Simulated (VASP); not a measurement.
# Vibrational modes of TaAs

TaAs, tetragonal, space group I4₁md (No. 109); a = 3.443 Å and c = 11.736 Å. The arrows show how the atoms move in two of the vibrations at the zone centre; half a period later all arrows turn round. Modes computed with r²SCAN in VASP (10 × 10 × 10 k-points), at the computed lattice constants.

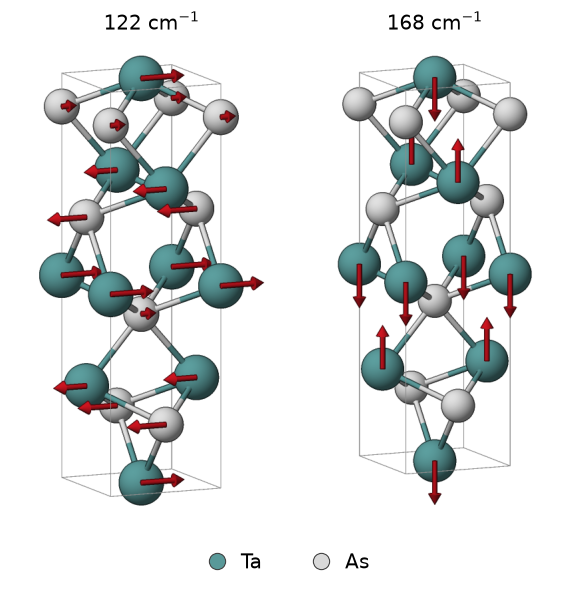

- The mode at 122 cm⁻¹ is twofold, so the motion can also point elsewhere; in it Ta has 80 % of the kinetic energy.
- The mode at 168 cm⁻¹: Ta has 99 % of the kinetic energy.

Measured cost: 6.8 min on 16 MPI ranks of Intel Xeon Platinum 8488C (Sapphire Rapids), shared host (VASP, finite displacements, r2SCAN, TaAs, 4 atoms, k-mesh 10×10×10, cutoff 450 eV).
